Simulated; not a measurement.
Consider CeSi2Ru2 (I4/mmm), space group I4/mmm.

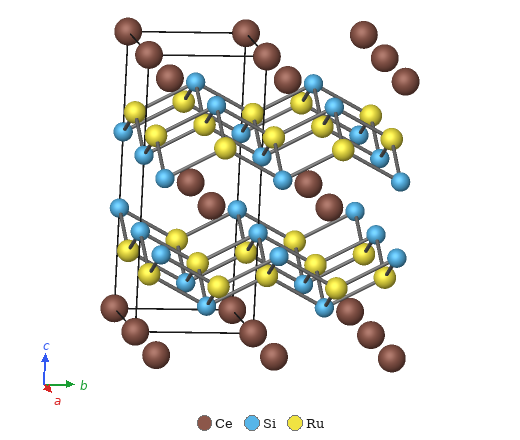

The structure (cerium brown, silicon blue, ruthenium yellow). 2×2×1 conventional cells are drawn. Some periodic images of atoms are drawn too.

It takes space group I4/mmm (No. 139, tetragonal). Conventional cell: a = 4.191 Å, b = 4.191 Å, c = 9.873 Å, α = 90.00°, β = 90.00°, γ = 90.00°. Nearest to Ce lie 8 Ru at 3.24 Å and 10 Si at 3.26 to 3.58 Å. Nearest to Si lie 4 Ru at 2.37 Å and 1 Si at 2.72 Å and 5 Ce at 3.26 to 3.58 Å. Nearest to Ru lie 4 Si at 2.37 Å and 4 Ru at 2.96 Å and 4 Ce at 3.24 Å. Farther neighbours are not listed.

```xyz
5
Lattice="-2.0953 2.0953 4.9366 2.0953 -2.0953 4.9366 2.0953 2.0953 -4.9366" Properties=species:S:1:pos:R:3 pbc="T T T"
Ce    0.0000    0.0000    0.0000
Si    0.0000    0.0000    3.5770
Si    0.0000    0.0000    6.2961
Ru    0.0000    2.0953    2.4683
Ru    2.0953    0.0000    2.4683
```

Level of theory: DFT PBEsol, scalar-relativistic, plane waves, PAW, the trivalent lanthanide norm-conserving with 4f in the core; PAW set nc+soft_1. Settings: cutoff 653.073 eV, 8×8×8 k-mesh, Methfessel-Paxton occupations, smearing width 0.2 eV, 20×20×20 scattering mesh, 2×2×2 q-mesh, PAW set nc+soft 1. The files freeze the 4f shell of Ce into the core, so its moment is left out.

**Question.** Predict the Eliashberg function α²F against phonon energy.

λ = 2∫α²F(ω)/ω dω weights soft modes most: the lower half of the spectrum holds 50 % of the area but 72 % of λ. Twice the integral of α²F/ω over this curve gives λ = 0.26, half of it from below 18.3 meV. Distinct peaks of the Eliashberg function α²F (α²F) stand at 14.1, 22.5, 23.3, 41.0 and 48.7 meV; the one at 48.7 meV is strongest.

The Eliashberg function α²F has structure finer than the step of the table below, so its rows give means over 2.5 meV, whole bins alone (the curve runs from 0.193 to 49.1 meV). Peaks (meV: height): α²F 14.06: 0.240, 15.99: 0.181, 21.00: 0.152, 22.54: 0.251, 23.31: 0.189, 41.03: 0.328, 48.73: 0.356; α²F tr 14.06: 0.283, 16.37: 0.230, 21.00: 0.159, 22.54: 0.242, 23.31: 0.175, 41.03: 0.369, 48.73: 0.342.

Table of Eliashberg function α²F by phonon energy; means over each step:

```
phonon energy (meV)      α²F   α²F tr
                2.5   5.3e-4   9.9e-5
                5.0  0.00259  0.00119
                7.5  0.00727  0.00542
               10.0   0.0256   0.0257
               12.5   0.0945    0.114
               15.0    0.151    0.176
               17.5   0.0894    0.109
               20.0   0.0557   0.0557
               22.5    0.162    0.152
               25.0   0.0928   0.0859
               27.5   0.0230   0.0239
               30.0        0        0
               32.5        0        0
               35.0        0        0
               37.5   2.6e-4   2.6e-4
               40.0    0.156    0.156
               42.5   0.0584   0.0552
               45.0   0.0165   0.0193
               47.5    0.243    0.224
```

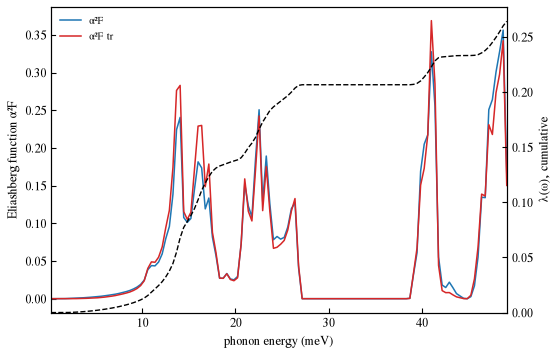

Eliashberg function α²F against phonon energy. The dashed line is the running λ.

Measured cost: 24 min on 8 threads of Arm Neoverse N1, shared host (DFPT phonons and electron-phonon coupling, PBEsol, CeSi2Ru2, 5 atoms, k-mesh 8×8×8, cutoff 653.1 eV, q-mesh 2×2×2, dense mesh 20×20×20).

[Logs are printed without paths, hosts, clocks, repeated set-up lines and the standing remarks that a program may print on its own settings, such as how far it seeks lower states.]

[Hosts, paths, dates, database ids (printed as entryN), source tags and the programs' standing remarks are cut or masked in the printed files.]
